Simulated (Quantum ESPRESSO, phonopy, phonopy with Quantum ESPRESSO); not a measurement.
# Grüneisen parameters and expansion of AlP (F-43m), part 8 of 8

Aim: how the vibrations of AlP shift with volume, and the expansion that follows.

Measurements to reproduce:
- heat capacity C_P per formula unit 42 J/mol/K and bulk modulus 86 GPa near room temperature (given in “High-Throughput Prediction of Finite-Temperature Properties using the Quasi-Harmonic Approximation”, 2016, arXiv:1603.06924)

Quantum ESPRESSO 7.5; DFT LDA, scalar-relativistic, plane waves, PseudoDojo norm-conserving pseudopotentials.

So far. Step 25 (Self-consistent run, V/V0 1.05): The run ends at a pressure of -3.95 GPa. Step 26 (Zone-centre response): The Born charges sum to zero within 0.051 e; the rest is removed before use. Acoustic frequencies in this log differ from zero by the error of the sum rule, which ph.x does not impose.

The database entry behind the starting cell differs from later determinations by our own check (0.1 to 0.3 % short, probably kX units), so it need not match the best structure at ambient conditions.

**27. A displaced supercell**

One atom (for the harmonic constants) or a pair of atoms (for the cubic ones) is moved by a few hundredths of an ångström; the forces on all atoms give a column of force constants. The threshold is tight because the forces are small.

System of this step: AlP. The structure is monoclinic, space group Cm (No. 8). Conventional cell: a = 13.510 Å, b = 7.800 Å, c = 7.800 Å, α = 90.00°, β = 125.26°, γ = 90.00°. Al has 4 P at 2.37 to 2.40 Å nearest. Al has 4 P at 2.39 Å nearest. Nearest to Al lie 4 P at 2.39 Å. Nearest to Al lie 4 P at 2.39 Å. Farther neighbours are not listed.

Input file disp-00001.in:

```
 &control
    calculation='scf',
    prefix='x',
    outdir='./tmp',
    pseudo_dir='./pseudo',
    tprnfor=.true.,
    disk_io='none',
 /
 &system
    ibrav=0,
    nat=16,
    ntyp=2,
    ecutwfc=48.0,
    occupations='fixed',
    nbnd=34,
 /
 &electrons
    conv_thr=1.0d-11,
    mixing_beta=0.7,
    electron_maxstep=100,
 /
ATOMIC_SPECIES
 Al     26.9815  Al.upf
 P      30.9738  P.upf
CELL_PARAMETERS angstrom
     0.000000000    5.515491719    5.515491719
     5.515491719    0.000000000    5.515491719
     5.515491719    5.515491719    0.000000000
ATOMIC_POSITIONS crystal
 Al     0.002564075   0.000000000   0.000000000
 Al     0.500000000   0.000000000   0.000000000
 Al     0.000000000   0.500000000   0.000000000
 Al     0.500000000   0.500000000   0.000000000
 Al     0.000000000   0.000000000   0.500000000
 Al     0.500000000   0.000000000   0.500000000
 Al     0.000000000   0.500000000   0.500000000
 Al     0.500000000   0.500000000   0.500000000
 P      0.125000000   0.125000000   0.125000000
 P      0.625000000   0.125000000   0.125000000
 P      0.125000000   0.625000000   0.125000000
 P      0.625000000   0.625000000   0.125000000
 P      0.125000000   0.125000000   0.625000000
 P      0.625000000   0.125000000   0.625000000
 P      0.125000000   0.625000000   0.625000000
 P      0.625000000   0.625000000   0.625000000
K_POINTS automatic
 3 3 3 0 0 0
```

Command:

```bash
$ OMP_NUM_THREADS=1 mpirun -n 4 pw.x -nk 4 -in disp-00001.in > disp-00001.out
```

The log of the run:

```text
[banner, memory and clock lines left out]
Program PWSCF v.7.5

     Message from routine setup:
     using ibrav=0 with symmetry is DISCOURAGED, use correct ibrav instead

     G-vector sticks info

     bravais-lattice index     =            0
     lattice parameter (alat)  =      14.7400  a.u.
     unit-cell volume          =    2264.5364 (a.u.)^3
     number of atoms/cell      =           16
     number of atomic types    =            2
     number of electrons       =        64.00
[...]
atom    1 type  1   force =    -0.00020181   -0.00563460   -0.00563460
     atom    2 type  1   force =     0.00000465    0.00085471    0.00085471
     atom    3 type  1   force =     0.00042060   -0.00060868    0.00043573
[...]
atom   15 type  2   force =    -0.00006159    0.00000467    0.00000467
     atom   16 type  2   force =     0.00006131    0.00000490    0.00000490

     Total force =     0.009659     Total SCF correction =     0.000001
     Message from routine punch:
     Nothing written, as per user request (disk_io='none')
[key lines of the parts left out:]
!    total energy              =    -149.77547746 Ry
convergence has been achieved in  18 iterations
```

Run time: 87 s. Hardware: 4 MPI ranks of Arm Neoverse V1, shared host.

**28. Lattice dynamics at this volume, V/V0 1.05**

This step: DFT LDA, scalar-relativistic, plane waves, PseudoDojo norm-conserving pseudopotentials (phonopy with Quantum ESPRESSO 4.10.0 / 7.5).

Run time: 87 s. Hardware: 8 threads.

Phonopy, LO-TO term from ph.x's tensors. The phonon branches at the labelled points (cm⁻¹):

| point | branch 1 | branch 2 | branch 3 | branch 4 | branch 5 | branch 6 |
| --- | --- | --- | --- | --- | --- | --- |
| Γ | 0 | 0 | 0 | 416 | 416 | 470 |
| X | 149 | 149 | 334 | 381 | 381 | 395 |
| U | 140 | 211 | 314 | 353 | 387 | 406 |
| jump to K | 140 | 211 | 314 | 353 | 387 | 406 |
| Γ | 0 | 0 | 0 | 416 | 416 | 470 |
| L | 110 | 110 | 329 | 376 | 399 | 399 |
| W | 172 | 204 | 314 | 343 | 388 | 405 |
| X | 149 | 149 | 334 | 381 | 381 | 395 |

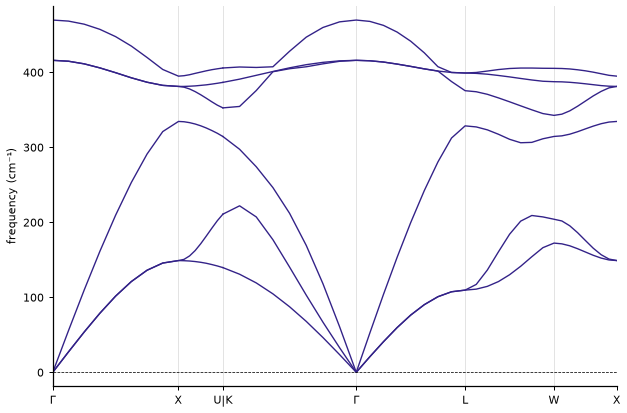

Phonon branches along the path.

No mode is imaginary beyond numerical noise along the path. The highest zone-centre mode (no LO–TO term) moved by -5.7 % for a volume change of +5.0 %.

The time given is that of the 2 pw.x runs on displaced cells behind this step.

**29. Mode Grüneisen parameters**

This step: DFT LDA, scalar-relativistic, plane waves, PseudoDojo norm-conserving pseudopotentials (phonopy 4.10.0).

This step gave:

* share of modes with a negative Grüneisen parameter: 0.333

Mean Grüneisen, by row:

| T (K) | heat-capacity-weighted mean | root mean square |
| --- | --- | --- |
| 50 | -1.185 | 1.364 |
| 100 | -0.581 | 1.259 |
| 200 | 0.105 | 1.249 |
| 300 | 0.284 | 1.255 |
| 500 | 0.381 | 1.259 |
| 800 | 0.415 | 1.26 |

Table of mean mode Grueneisen parameter by wavenumber:

| wavenumber (cm⁻¹) | mean mode Grueneisen parameter |
| --- | --- |
| 8 | - |
| 58 | -1.26 |
| 107 | -1.49 |
| 172 | -0.413 |
| 222 | 0.709 |
| 271 | 0.812 |
| 320 | 0.846 |
| 386 | 1.25 |
| 435 | 1.38 |
| 484 | 1.03 |

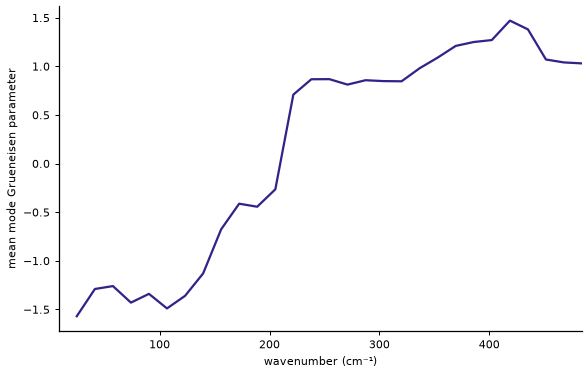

Mean mode Grueneisen parameter, plotted against wavenumber.

Volume series, by row:

| V/V0 | V (Å³/atom) | pressure (GPa) | E - E0 (meV/atom) | gap (eV) | zero-point energy (meV/atom) | lowest on the path (cm⁻¹) | highest at Gamma without the LO-TO term (cm⁻¹) |
| --- | --- | --- | --- | --- | --- | --- | --- |
| 0.97 | 19.38 | 2.902 | 5.315 | 1.36 | 58.06 | 0 | 457.6 |
| 0.985 | 19.67 | 1.396 | 1.3 | 1.39 | 57.27 | 0 | 449.3 |
| 1 | 19.97 | 0 | 0 | 1.42 | 56.48 | 0 | 441.2 |
| 1.015 | 20.27 | -1.293 | 1.212 | 1.448 | 55.7 | 0 | 433.4 |
| 1.03 | 20.57 | -2.491 | 4.753 | 1.474 | 54.92 | 0 | 425.8 |
| 1.05 | 20.97 | -3.951 | 12.8 | 1.508 | 53.9 | 0 | 416 |

The optical frequency at Gamma without the LO-TO term, mode 4 by V/V0:

| V/V0 | optical frequency at Gamma without the LO-TO term, mode 4 (cm⁻¹) |
| --- | --- |
| 0.9700 | 458 |
| 0.9850 | 449 |
| 1.0000 | 441 |
| 1.0150 | 433 |
| 1.0300 | 426 |
| 1.0500 | 416 |

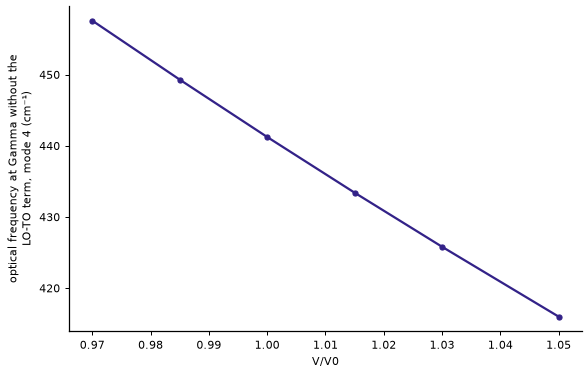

Optical frequency at Gamma without the LO-TO term, mode 4, plotted against V/V0.

Grüneisen at points, by row:

| point | branch | frequency (cm⁻¹) | mode Grüneisen parameter |
| --- | --- | --- | --- |
| Γ | 4 | 441.2 | 1.2 |
| Γ | 6 | 493.8 | 1.02 |
| X | 1 | 138.7 | -1.78 |
| X | 3 | 352.9 | 1.09 |
| X | 4 | 413.1 | 0.92 |
| X | 5 | 414 | 1.66 |
| U | 1 | 130 | -1.77 |
| U | 2 | 205.2 | -0.69 |
| U | 3 | 331.3 | 1.05 |
| U | 4 | 374.7 | 1.22 |
| U | 5 | 418.3 | 1.58 |
| U | 6 | 436.6 | 1.49 |
| K | 1 | 130 | -1.77 |
| K | 2 | 205.2 | -0.69 |
| K | 3 | 331.3 | 1.05 |
| K | 4 | 374.7 | 1.22 |
| K | 5 | 418.3 | 1.58 |
| K | 6 | 436.6 | 1.49 |
| L | 1 | 102.1 | -1.76 |
| L | 3 | 337 | 0.46 |
| L | 4 | 403 | 1.46 |
| L | 5 | 428 | 1.41 |
| W | 1 | 165.3 | -1.03 |
| W | 2 | 198.2 | -0.73 |
| W | 3 | 332.6 | 1.13 |
| W | 4 | 361.8 | 1.11 |
| W | 5 | 420.3 | 1.63 |
| W | 6 | 437 | 1.52 |

**30. Quasi-harmonic fit by phonopy**

Numbers from this step:

* volume expansion coefficient at 300 K: 6.08 1e-6/K
* isothermal bulk modulus at 300 K: 86.05 GPa
* C_P at 300 K: 20.55 J/mol-atom/K
* Grüneisen parameter at 300 K: 0.308

Table of energy (each curve on its own zero) by volume; values in meV/atom:

| volume (Å³/atom) | static | F at 0 K | F at 300 K | F at 900 K |
| --- | --- | --- | --- | --- |
| 19.375 | 5.32 | 7.33 | 7.26 | 9.33 |
| 19.675 | 1.3 | 2.51 | 2.56 | 4.01 |
| 19.974 | 0 | 0.42 | 0.51 | 1.19 |
| 20.274 | 1.21 | 0.85 | 0.93 | 0.7 |
| 20.574 | 4.75 | 3.62 | 3.62 | 2.39 |
| 20.973 | 12.8 | 10.7 | 10.5 | 7.76 |

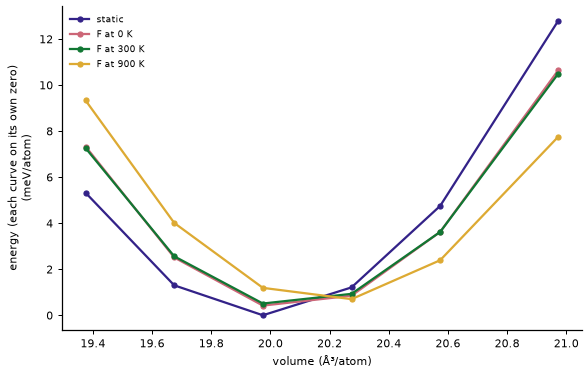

Energy (each curve on its own zero) against volume.

Phonopy-qha, vinet fit of F(V) at each temperature; no electronic free energy. Qha vinet, by row:

| T (K) | fitted volume (Å³/atom) | alpha_V (1e-6/K) | B_T (GPa) | C_P (J/mol-atom/K) | Grueneisen |
| --- | --- | --- | --- | --- | --- |
| 100 | 20.07 | -4.13 | 87.81 | 8.49 | -0.5142 |
| 150 | 20.06 | -1.1 | 87.46 | 13.24 | -0.08773 |
| 200 | 20.06 | 2.07 | 87.03 | 16.72 | 0.13 |
| 250 | 20.07 | 4.42 | 86.55 | 19.03 | 0.2431 |
| 300 | 20.07 | 6.08 | 86.05 | 20.55 | 0.3077 |
| 350 | 20.08 | 7.26 | 85.54 | 21.59 | 0.348 |
| 400 | 20.09 | 8.12 | 85.02 | 22.32 | 0.375 |
| 450 | 20.09 | 8.79 | 84.5 | 22.84 | 0.3942 |
| 500 | 20.1 | 9.31 | 83.97 | 23.23 | 0.4085 |
| 550 | 20.11 | 9.74 | 83.45 | 23.53 | 0.4196 |
| 600 | 20.12 | 10.11 | 82.93 | 23.77 | 0.4286 |
| 650 | 20.13 | 10.42 | 82.4 | 23.95 | 0.4361 |
| 700 | 20.14 | 10.7 | 81.88 | 24.1 | 0.4425 |
| 750 | 20.16 | 10.95 | 81.36 | 24.23 | 0.448 |
| 800 | 20.17 | 11.18 | 80.84 | 24.33 | 0.453 |
| 850 | 20.18 | 11.4 | 80.33 | 24.42 | 0.4575 |

Volume expansion coefficient, phonopy-qha, Vinet against temperature:

| temperature (K) | volume expansion coefficient, phonopy-qha, Vinet (1e-6/K) |
| --- | --- |
| 75 | -4.45 |
| 125 | -2.79 |
| 200 | 2.07 |
| 250 | 4.42 |
| 325 | 6.71 |
| 375 | 7.72 |
| 450 | 8.79 |
| 500 | 9.31 |
| 575 | 9.93 |
| 625 | 10.3 |
| 700 | 10.7 |
| 750 | 10.9 |
| 825 | 11.3 |
| 875 | 11.5 |

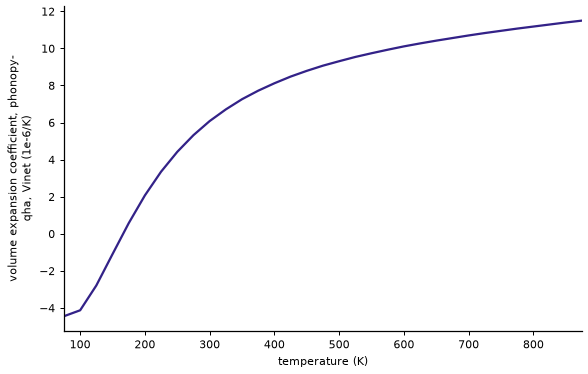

Volume expansion coefficient, phonopy-qha, Vinet, plotted against temperature.

The fit gives a volume expansion of 6.08 × 10⁻⁶/K at 300 K.

**31. What came out**

- volume expansion coefficient at 300 K: 6.08 1e-6/K
- isothermal bulk modulus at 300 K: 86.05 GPa
- C_P at 300 K: 20.55 J/mol-atom/K
- Grüneisen parameter at 300 K: 0.308
- mean mode Grüneisen parameter at 300 K: 0.284

What this shows: Near room temperature AlP expands by 6.08 × 10⁻⁶/K in volume by LDA, with C_P = 20.6 J/(mol K) per mole of atoms and B_T = 86.0 GPa. At low temperature the volume shrinks on warming, because modes with negative Grüneisen parameters outweigh the rest; the coefficient turns positive near 170 K. The q-mesh is coarse, and the expansion can converge slowly with it. C_P at room temperature is 82 % of the classical 3R an atom, so the stiffest modes are still partly frozen out. A measured bulk modulus near room temperature is 86 GPa (arXiv:1603.06924); the calculated 86.0 GPa agrees within half a per cent. The table does not say whether its value is isothermal or adiabatic. A measured heat capacity per formula unit near room temperature is 42 J/mol/K (arXiv:1603.06924); the calculated 41.1 J/mol/K differs by -2 %. The heat-capacity-weighted Grüneisen parameter goes from -1.19 at 50 K to 0.415 at 800 K; 33 % of the modes stiffen on expansion. Weighting γ by the density of states and each mode's heat capacity at 300 K, the lowest third of the frequency range (cuts at 170 and 330 cm⁻¹) pulls the cell inward, while the rest pushes it outward. Among the labelled points γ is largest for branch 5 at X (414 cm⁻¹, 1.7) and most negative for branch 1 at X (139 cm⁻¹, -1.8). The supercell is small: only its own wavevectors are exact, and branches between them are interpolated and can be misplaced.

[Logs are printed without paths, hosts, clocks, repeated set-up lines and the standing remarks that a program may print on its own settings, such as how far it seeks lower states.]

[Hosts, paths, dates, database ids (printed as entryN), source tags and the programs' standing remarks are cut or masked in the printed files.]

[A step with changed settings may run another functional than the one named; its input shows which.]

[Of the runs on displaced cells, only some may be shown.]
